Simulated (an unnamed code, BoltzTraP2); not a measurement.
# MnCl2 (Scacchite): band edges, effective masses and transport, part 3 of 5

Wanted: the gap, valleys, effective masses and constant-relaxation-time transport of MnCl2 (Scacchite).

unnamed code; DFT PBEsol, scalar-relativistic, plane waves, PAW.

So far, gap on the ground-state mesh (eV): step 2 (a first look on a coarse mesh) 1.62; step 3 (relaxing cell and atoms, other starting moments, lower state …) 1.45. The relaxed cell has a = 3.644, c = 18.004 Å (conventional setting).

The database entry behind the starting cell has ideal inner coordinates that were not refined, so it need not match the best structure at ambient conditions.

## (4) Relaxing the structure

Gaps and masses hang on the geometry, which is therefore relaxed at this level first.

File input.yaml:

```yaml
crystal:
  lattice:
    - [1.8221490237, 1.0520184011, 6.0012336815]
    - [-1.8221490237, 1.0520184011, 6.0012336815]
    - [0.0, -2.1040362869, 6.0012337718]
  atoms:
    - { symbol: Mn, position: [1.0, 0.0, 0.0], spin: 4.77 }
    - { symbol: Cl, position: [0.2571787436, 0.2571787436, 0.2571787436], spin: 0.14 }
    - { symbol: Cl, position: [0.7428212564, 0.7428212564, 0.7428212564], spin: 0.14 }
kpoints:
  mp_grid: { grid: [9, 9, 9] }
hamiltonian:
  xc: pbesol
scf:
  occupations: { method: gaussian, width: 0.02 }
output:
  forces: true
  stress: true
  eigenvalues: true
  populations: true
  write_density: true
  write_potential: true
  elf: true
  volumetric_format: npy
magnetization:
  spin_polarized: true
relax:
  adjacent_minimum: "off"
  f_tol: 0.005
  max_steps: 80
  cell: { stress_tol: 0.05 }
```

Started as:

```bash
$ dft run input.yaml --threads 2 --pin off --max-ram 5120MiB --backend cpu --events-out ev --progress --plain --runs-dir out
```

Numbers of over 12 decimals in the logs are rounded to 6 here.

The log of the run:

```text
[...]
Crystal: 3 atoms, lattice volume = 69.024 Å³
Basis set: ecut = 420 eV, 1311 PW (Γ), FFT grids on a1−a2, a2, −a2+a3, exchange–correlation on 50×90×50 points (8 copies of the dense FFT grid, shifted against one another)
Bands: 22, of which v1, the nominal top of the filled ones, is band 15 counted from 1 (14 counted from 0)
Symmetry: 12 space group operations
[...]
k-points: 85 of 729
[...]
Starting moments: Σ|m| = 5.05 μB on 3 of 3 sites
[...]
SCF iter   1: F=—  HF=-5996.678865 eV  |F-HF|=—  |Δ(HF+E_count)|=         —  Δρ=7.85e-2 (↑7.85e-2 ↓7.39e-2)  dr2=2.13e1  dr2_m=9.90e-2  M=5.000 μB ∫|m|=5.000 μB  β_m=0.30  ethr=3.10e-3  ⟨swp⟩=6.3  Hψ=17626  notcnv=0
[...]
SCF iter  13: F=-5993.340410 eV  HF=-5993.340410 eV  |F-HF|=1.82e-12  |Δ(HF+E_count)|=  1.55e-11  Δρ=3.19e-8 (↑3.19e-8 ↓2.99e-8)  dr2=1.86e-12  dr2_m=2.51e-13  M=5.000 μB ∫|m|=5.000 μB  ethr=1.00e-12  ⟨swp⟩=4.0  Hψ=14815  notcnv=0
SCF 1 converged in 13 iterations: F = -5993.340410 eV  dr2 = 1.86e-12
[...]
relax step   1: F+E_penalty+E_count = -5993.34041036 eV  Δ(F+E_penalty+E_count) = +0.000e0 eV  max|allowed force component| = 1.214e-2 eV/Å  Δτ_max = 0.0000 Å  P = -0.028 GPa  Ω = 69.024 Å³  (13 SCF iters, accepted)
Crystal: 3 atoms, lattice volume = 69.356 Å³
Basis set: ecut = 420 eV, 1341 PW (Γ), FFT grids on a1−a2, a2, −a2+a3, exchange–correlation on 50×90×50 points (8 copies of the dense FFT grid, shifted against one another)
[...]
SCF iter   7: F=-5993.341077 eV  HF=-5993.341077 eV  |F-HF|=8.99e-10  |Δ(HF+E_count)|=   2.68e-8  Δρ=2.22e-6 (↑2.22e-6 ↓8.23e-7)  dr2=1.36e-9  dr2_m=1.21e-9  M=5.000 μB ∫|m|=5.000 μB  ethr=1.72e-11  ⟨swp⟩=5.1  Hψ=19872  notcnv=0
SCF 2 converged in 7 iterations: F = -5993.341077 eV  dr2 = 1.36e-9
relax step   2: F+E_penalty+E_count = -5993.34107663 eV  Δ(F+E_penalty+E_count) = -6.663e-4 eV  max|allowed force component| = 1.011e-3 eV/Å  Δτ_max = 0.0088 Å  P = +0.042 GPa  Ω = 69.356 Å³  energy of the carried Pulay correction = -3.615e-5 eV  (7 SCF iters, dr2 threshold 8.28e-8 eV, accepted)
Crystal: 3 atoms, lattice volume = 70.509 Å³
Basis set: ecut = 420 eV, 1371 PW (Γ), FFT grids on a1−a2, a2, −a2+a3, exchange–correlation on 50×90×50 points (8 copies of the dense FFT grid, shifted against one another)
[...]
SCF iter   7: F=-5993.342118 eV  HF=-5993.342118 eV  |F-HF|=9.21e-9  |Δ(HF+E_count)|=   1.56e-7  Δρ=7.43e-6 (↑7.43e-6 ↓3.09e-6)  dr2=1.24e-8  dr2_m=1.57e-8  M=5.000 μB ∫|m|=5.000 μB  ethr=2.33e-10  ⟨swp⟩=6.7  Hψ=22188  notcnv=0
SCF 3 converged in 7 iterations: F = -5993.342118 eV  dr2 = 1.24e-8
relax step   3: F+E_penalty+E_count = -5993.34211785 eV  Δ(F+E_penalty+E_count) = -1.041e-3 eV  max|allowed force component| = 2.539e-3 eV/Å  Δτ_max = 0.0237 Å  P = +0.097 GPa  Ω = 70.509 Å³  energy of the carried Pulay correction = -1.601e-4 eV  (7 SCF iters, dr2 threshold 1.07e-7 eV, accepted)
[...]
relax step   4: F+E_penalty+E_count = -5993.34223334 eV  Δ(F+E_penalty+E_count) = -1.155e-4 eV  max|allowed force component| = 8.472e-3 eV/Å  Δτ_max = 0.0127 Å  P = +0.060 GPa  Ω = 71.202 Å³  energy of the carried Pulay correction = -2.336e-4 eV  (7 SCF iters, dr2 threshold 2.74e-8 eV, accepted)
[...]
relax step   5: F+E_penalty+E_count = -5993.34223436 eV  Δ(F+E_penalty+E_count) = -1.023e-6 eV  max|allowed force component| = 8.117e-4 eV/Å  Δτ_max = 0.0046 Å  P = +0.000 GPa  Ω = 71.538 Å³  energy of the carried Pulay correction = -2.690e-4 eV  (7 SCF iters, dr2 threshold 1.33e-8 eV, accepted)
[...]
SCF iter   7: F=-5993.342539 eV  HF=-5993.342539 eV  |F-HF|=0.00e0  |Δ(HF+E_count)|=  1.82e-11  Δρ=5.07e-8 (↑2.10e-8 ↓5.07e-8)  dr2=1.34e-12  dr2_m=8.03e-13  M=5.000 μB ∫|m|=5.000 μB  ethr=1.00e-12  ⟨swp⟩=3.5  Hψ=13737  notcnv=0
SCF 6 converged in 7 iterations: F = -5993.342539 eV  dr2 = 1.34e-12
relax step   6: F+E_penalty+E_count = -5993.34253873 eV  Δ(F+E_penalty+E_count) = -3.044e-4 eV  max|allowed force component| = 8.364e-4 eV/Å  Δτ_max = 0.0000 Å  P = +0.003 GPa  Ω = 71.538 Å³  stress off target by 4.94e-3 GPa  SCF on the basis re-selected at this cell (its energy is not comparable with the rows above)  (7 SCF iters)
[...]
SCF converged after 7 iterations
Magnetization: 5.0000 μB (17.0000 up, 12.0000 down)
Absolute magnetization: 5.0000 μB (∫|ρ↑−ρ↓|, with the PAW one-centre terms)
[...]
Per-site moments (μB) at R_I (Å): [(4.331053, 1.035285), (0.123308, 1.035285), (0.123308, 1.035285)]
Free energy (F): -5993.342539 eV
[...]
Internal energy: -5993.342539 eV  (E = F + TS)
E sigma→0 (E₀):  -5993.342539 eV
Fermi energy:    5.220109 eV
[...]
--- Forces (eV/Å), atoms counted from 1 ---
  atom   1  Mn     0.00000000     0.00000000    -0.00000000
  atom   2  Cl     0.00000000     0.00000000     0.00083641
  atom   3  Cl     0.00000000    -0.00000000    -0.00083641
  max |Σ_I F_I| component: 2.17e-19 eV/Å
--- Stress (GPa, compression-positive) ---
        0.001350      -0.000000       0.000000
       -0.000000       0.001350       0.000000
        0.000000       0.000000       0.004944
  P = ⅓ Tr σ = 0.0025 GPa (0.025 kbar)
--- Band table (eV; the first three rows and the last of 170) ---
  k-point 0 ↑: bands = [... 11 lower, 2.2814, 2.2920, 2.2920, 2.7331, 4.4604, 4.4604, 7.7791, 9.3934, ... 3 higher]
  k-point 1 ↑: bands = [... 11 lower, 2.2785, 2.4398, 2.6172, 2.8720, 4.2427, 4.4035, 8.2608, 9.9027, ... 3 higher]
  k-point 2 ↑: bands = [... 11 lower, 2.0679, 2.4261, 2.7847, 2.9628, 4.0064, 4.3206, 9.2566, 10.5678, ... 3 higher]
  k-point 84 ↓: bands = [... 11 lower, 2.2487, 6.3286, 6.4618, 6.7106, 7.3969, 7.5512, 10.1176, 10.4977, ... 3 higher]
--- Relaxed structure (5 steps of the walk, 5 accepted, 1 SCFs on fresh bases) ---
[...]
cell:  # Å, volume = 71.5377 Å³
    - [1.817484, 1.049325, 6.251773]
    - [-1.817484, 1.049325, 6.251773]
    - [0, -2.098649, 6.251773]
  atoms:
    - { symbol: Mn, position: [1.0, 0.0, 0.0] }
    - { symbol: Cl, position: [0.259942, 0.259942, 0.259942] }
    - { symbol: Cl, position: [0.740058, 0.740058, 0.740058] }
--- Löwdin populations: 3 sites ---
  site symbol       q [e]    m [muB]
     0     Mn     13.8823     4.6215
     1     Cl      7.4806     0.1716
     2     Cl      7.4806     0.1716
  spilling = 0.005395 (of n_electrons = 29.000000)
```

Run time: 46 s. Hardware: 2 threads of Arm Neoverse V2, shared host; peak memory 0.5 GiB.

Step by step:

```
step  energy less that of the first step (eV)  largest force component (eV/Å)  pressure (GPa)  volume (Å³)
   1                                   0.0000                          0.0121           -0.03        69.02
   2                                  -0.0007                          0.0010            0.04        69.36
   3                                  -0.0017                          0.0025            0.10        70.51
   4                                  -0.0018                          0.0085            0.06        71.20
   5                                  -0.0018                          0.0008            0.00        71.54
  6*                                  -0.0021                          0.0008            0.00        71.54
```

Relaxation steps marked * repeat the geometry before them on a plane-wave basis chosen anew for their cell, so energy and pressure can jump there.

Forces are held to the 12 operations that the run works with; a distortion that breaks them can't arise in this run.

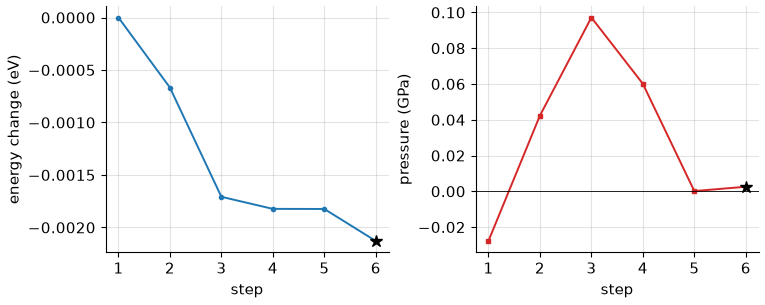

Energy and pressure along the relaxation. Stars mark steps on a basis chosen anew.

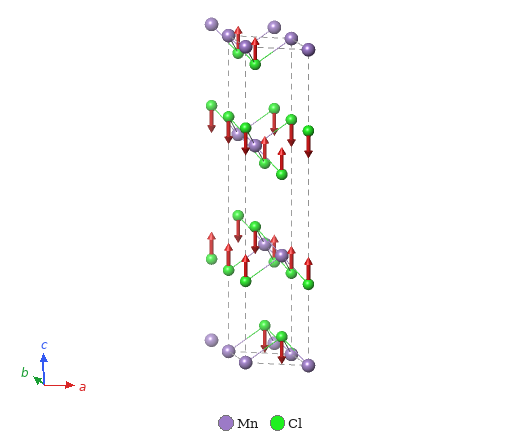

Displacements in the relaxation, exaggerated, measured against the changing cell; the longest in the cell stands for 0.05 Å. Bonds to atoms that aren't drawn are left out. 1×2×1 conventional cells are drawn. Some periodic images of atoms are drawn too.

```
conventional cell, symmetrised  before   after  change
                         a (Å)   3.644   3.635  -0.3 %
                         b (Å)   3.644   3.635  -0.3 %
                         c (Å)  18.004  18.755  +4.2 %
              volume (Å³/atom)   23.01   23.85  +3.6 %
```

The atoms that moved most (Å, as changes of fractional coordinates times the final cell):

```
atom     dx     dy      dz  length
 Cl2  0.000  0.000   0.052   0.052
 Cl3  0.000  0.000  -0.052   0.052
```

The relaxed structure:

```cif
data_structure
_symmetry_space_group_name_H-M 'P 1'
_symmetry_Int_Tables_number 1
_cell_length_a 6.5946
_cell_length_b 6.5946
_cell_length_c 6.5946
_cell_angle_alpha 31.996
_cell_angle_beta 31.996
_cell_angle_gamma 31.996
_cell_volume 71.54
loop_
_atom_site_label
_atom_site_type_symbol
_atom_site_fract_x
_atom_site_fract_y
_atom_site_fract_z
_atom_site_occupancy
Mn1 Mn 0.00000 0.00000 0.00000 1
Cl2 Cl 0.25994 0.25994 0.25994 1
Cl3 Cl 0.74006 0.74006 0.74006 1
```

Numbers from this step:

```yaml
free_energy: -5993.3425 eV
site_moments: 4.331, 0.1233, 0.1233 μB
pressure: 0.002548 GPa
energy_per_atom: -1997.7808 eV
volume_per_atom: 23.85 Å³
gap_by_spin: 3.295, 3.492 eV
vbm_k: 0.4444, 0.4444, 0.4444
cbm_k: 0.1111, -0.4444, -0.4444
gap_on_the_ground_state_mesh: 1.473 eV
direct_gap_on_the_ground_state_mesh: 1.546 eV
```

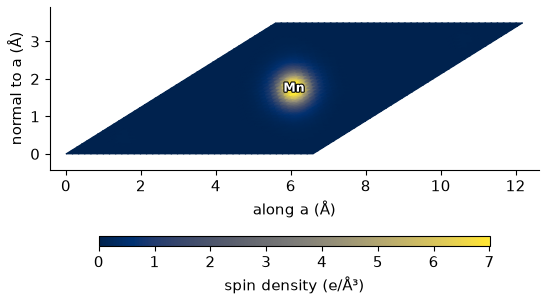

Spin density in the ac plane of the cell as run, not the conventional one, at fractional y = 0.000, with atoms of Mn within 0.2 Å of it. The map starts off the cell's origin, so that atoms lie inside it.

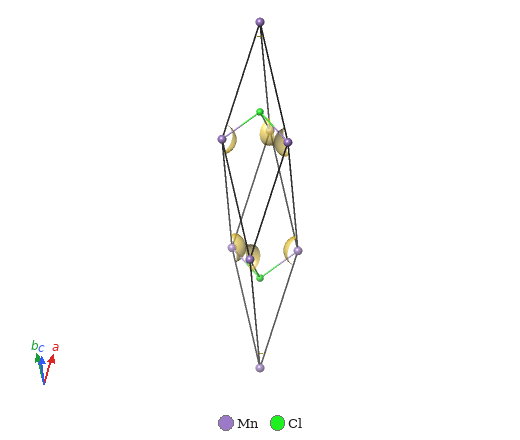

Surface of spin density = 0.47 e/Å³, which holds about 70 % of the integral of its size. Drawn on the cell as run, not the conventional one. Bonds to atoms that aren't drawn are left out.

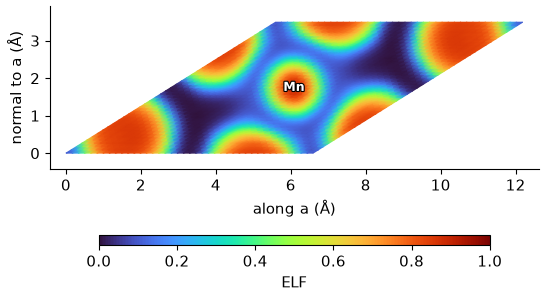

ELF in the ac plane of the cell as run, not the conventional one, at fractional y = 0.000, with atoms of Mn within 0.2 Å of it. It is the smooth field of the valence electrons, not physical close to the nuclei. The map starts off the cell's origin, so that atoms lie inside it.

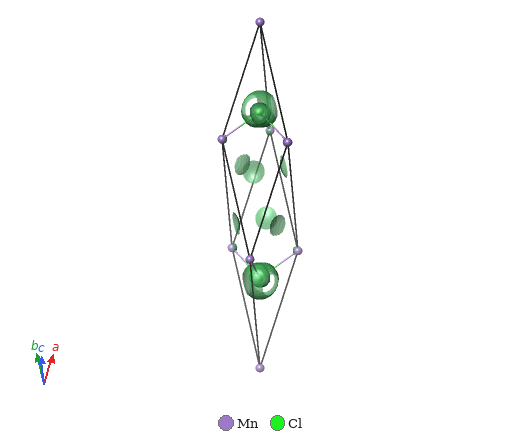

Surface of ELF = 0.82. Drawn on the cell as run, not the conventional one. Bonds to atoms that aren't drawn are left out.

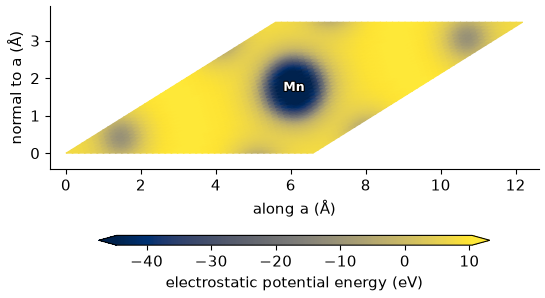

Electrostatic potential energy in the ac plane of the cell as run, not the conventional one, at fractional y = 0.000, with atoms of Mn within 0.2 Å of it. With pseudopotentials it is smooth inside the atoms' cores, unlike the true potential. The map starts off the cell's origin, so that atoms lie inside it.

## (5) Tight relaxation

The runs that follow take small differences, which need a base closer to rest than an ordinary relaxation gives.

input.yaml, the sections that differ from step 4:

```yaml
crystal:
  lattice:
    - [1.8174838969, 1.049324996, 6.2517730018]
    - [-1.8174838969, 1.049324996, 6.2517730018]
    - [0.0, -2.0986494553, 6.2517730919]
  atoms:
    - { symbol: Mn, position: [1.0, 0.0, 0.0], spin: 4.76 }
    - { symbol: Cl, position: [0.2599423109, 0.2599423109, 0.2599423109], spin: 0.14 }
    - { symbol: Cl, position: [0.7400576891, 0.7400576891, 0.7400576891], spin: 0.14 }
output:
  forces: true
  stress: true
  eigenvalues: true
  populations: true
relax:
  adjacent_minimum: "off"
  f_tol: 0.001
  max_steps: 60
  cell: { stress_tol: 0.01 }
# kpoints, hamiltonian, scf, magnetization: as in step 4
```

The log of the run:

```text
[...]
Crystal: 3 atoms, lattice volume = 71.538 Å³
Basis set: ecut = 420 eV, 1371 PW (Γ), FFT grids on a1−a3, a2−a3, a3, exchange–correlation on 50×50×90 points (8 copies of the dense FFT grid, shifted against one another)
Bands: 22, of which v1, the nominal top of the filled ones, is band 15 counted from 1 (14 counted from 0)
[...]
atoms:
    - { symbol: Mn, position: [1.0, 5.551115123125783e-17, 0.0] }
    - { symbol: Cl, position: [0.2599423109, 0.2599423109, 0.2599423109] }
    - { symbol: Cl, position: [0.7400576891, 0.7400576891, 0.7400576891] }
--- Löwdin populations: 3 sites ---
  site symbol       q [e]    m [muB]
     0     Mn     13.8823     4.6215
     1     Cl      7.4806     0.1716
     2     Cl      7.4806     0.1716
  spilling = 0.005395 (of n_electrons = 29.000000)
[key lines of the parts left out:]
SCF converged after 8 iterations
Magnetization: 5.0000 μB (17.0000 up, 12.0000 down)
Free energy (F): -5993.342539 eV
Fermi energy:    5.220108 eV
P = ⅓ Tr σ = 0.0025 GPa (0.025 kbar)
```

It took 16 s on 2 threads; peak memory 0.5 GiB; 31 s of CPU time.

Little changed from the start: no atom moved by 0.005 Å and no cell edge by 0.1 %.

This step gave:

| Item | Value |
| --- | --- |
| pressure | 0.002549 GPa |

## (6) Bands over the whole zone

A mesh of 18×18×18 points at fixed density shows where the extrema lie and feeds the interpolation.

input.yaml, the sections that differ from step 5:

```yaml
kpoints:
  mp_grid: { grid: [9, 9, 9] }
  band_path:
    path:
      - [[0.0, 0.0, 0.0], [0.5, 0.5, 0.5], [0.81455218, 0.18544782, 0.5]]
      - [[0.5, -0.18544782, 0.18544782], [0.5, 0.0, 0.0], [0.0, 0.0, 0.0], [0.34272391, -0.34272391, 0.0]]
      - [[0.65727609, 0.0, 0.34272391], [0.5, 0.0, 0.5], [0.0, 0.0, 0.0]]
    npoints: 8
scf:
  occupations: { method: gaussian, width: 0.01 }
  n_extra_bands: 9
output:
  eigenvalues: true
  populations: true
  boltztrap: { nscf_kmesh: [18, 18, 18] }
checkpoint:
  read: start.run
  write: ck
  compress: false
  write_wavefunctions: false
  write_every: 100000
# crystal, hamiltonian, magnetization: as in step 5
# relax: removed
```

The log of the run:

```text
Warning: checkpoint.read: basis.xc_grid differs: saved 2, current 1 (points along each axis for each point of the dense box; where the key is left out runs that use forces, runs that use the stress, dielectric runs by a finite field, finite-displacement phonons, runs of phonons.displacement_patterns under a GGA or a meta-GGA, phonons by method: dfpt, dielectric runs by the response, runs on support functions, runs on [...]
[...]
Crystal: 3 atoms, lattice volume = 71.538 Å³
Basis set: ecut = 420 eV, 1371 PW (Γ), FFT grids on a1−a3, a2−a3, a3
Bands: 24, of which v1, the nominal top of the filled ones, is band 15 counted from 1 (14 counted from 0)
Symmetry: 12 space group operations
[...]
k-points: 85 of 729
[...]
SCF iter   2: F=-5993.342549 eV  HF=-5993.342549 eV  |F-HF|=1.55e-11  |Δ(HF+E_count)|=   5.32e-8  Δρ=1.56e-7 (↑1.56e-7 ↓1.34e-7)  dr2=5.50e-11  dr2_m=1.68e-12  M=5.000 μB ∫|m|=5.000 μB  ethr=1.00e-12  ⟨swp⟩=5.1  Hψ=14217  notcnv=0
SCF 1 converged in 2 iterations: F = -5993.342549 eV  dr2 = 5.50e-11
[...]
NSCF: frozen V_eff on 59 k-points
[...]
SCF converged after 2 iterations
Magnetization: 5.0000 μB (17.0000 up, 12.0000 down)
Absolute magnetization: 5.0000 μB (∫|ρ↑−ρ↓|, with the PAW one-centre terms)
[...]
Per-site moments (μB) at R_I (Å): [(4.331054, 1.035285), (0.123308, 1.035285), (0.123308, 1.035285)]
Free energy (F): -5993.342549 eV
[...]
Internal energy: -5993.342549 eV  (E = F + TS)
E sigma→0 (E₀):  -5993.342549 eV
Fermi energy:    5.220152 eV
[...]
--- Band table (eV; the first three rows and the last of 170) ---
  k-point 0 ↑: bands = [... 11 lower, 2.2814, 2.2920, 2.2920, 2.7331, 4.4604, 4.4604, 7.7791, 9.3934, ... 5 higher]
  k-point 1 ↑: bands = [... 11 lower, 2.2785, 2.4398, 2.6172, 2.8720, 4.2427, 4.4035, 8.2608, 9.9027, ... 5 higher]
  k-point 2 ↑: bands = [... 11 lower, 2.0679, 2.4261, 2.7847, 2.9628, 4.0064, 4.3206, 9.2566, 10.5678, ... 5 higher]
  k-point 84 ↓: bands = [... 11 lower, 2.2487, 6.3286, 6.4618, 6.7106, 7.3970, 7.5512, 10.1176, 10.4977, ... 5 higher]
--- Löwdin populations: 3 sites ---
  site symbol       q [e]    m [muB]
     0     Mn     13.8823     4.6215
     1     Cl      7.4806     0.1716
     2     Cl      7.4806     0.1716
  spilling = 0.005395 (of n_electrons = 29.000000)
```

The job ended after 28 s (2 threads; peak memory 0.98 GiB; 55 s of CPU time).

The electronic bands at the labelled points (eV, zero at the Fermi level of the run; # counts the bands kept):

```
     point  up #7  up #8  up #9  up #10  down #6  down #7  down #8  down #9
         Γ  -2.93  -2.49  -0.76   -0.76     1.13     1.13     1.42     2.34
         T  -2.93  -2.43  -0.74   -0.74     1.13     1.13     1.40     2.35
        H2  -2.41  -2.37  -1.10   -1.09     1.38     1.57     1.65     2.38
jump to H0  -2.41  -2.37  -1.10   -1.09     1.38     1.57     1.65     2.38
         L  -2.61  -2.46  -0.99   -0.86     0.81     1.72     1.75     2.43
         Γ  -2.93  -2.49  -0.76   -0.76     1.13     1.13     1.42     2.34
        S0  -2.39  -2.38  -1.11   -1.09     1.39     1.61     1.63     2.36
jump to S2  -2.39  -2.38  -1.11   -1.09     1.39     1.61     1.63     2.36
         F  -2.61  -2.47  -0.81   -0.80     0.72     1.72     1.76     2.47
         Γ  -2.93  -2.49  -0.76   -0.76     1.13     1.13     1.42     2.34
```

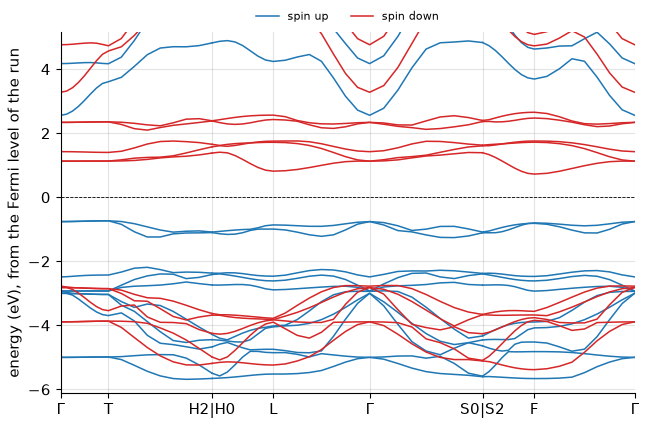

Electronic bands along the path; the two colours are the two spins.

No band crosses the Fermi level on this path.

[end of part 3 of 5]

[Launcher and loader lines and one remark on files are left out of these logs.]

[Logs are printed without paths, hosts, clocks, repeated set-up lines and the standing remarks that a program may print on its own settings, such as how far it seeks lower states.]

[Hosts, paths, dates, database ids (printed as entryN), source tags and the programs' standing remarks are cut or masked in the printed files.]
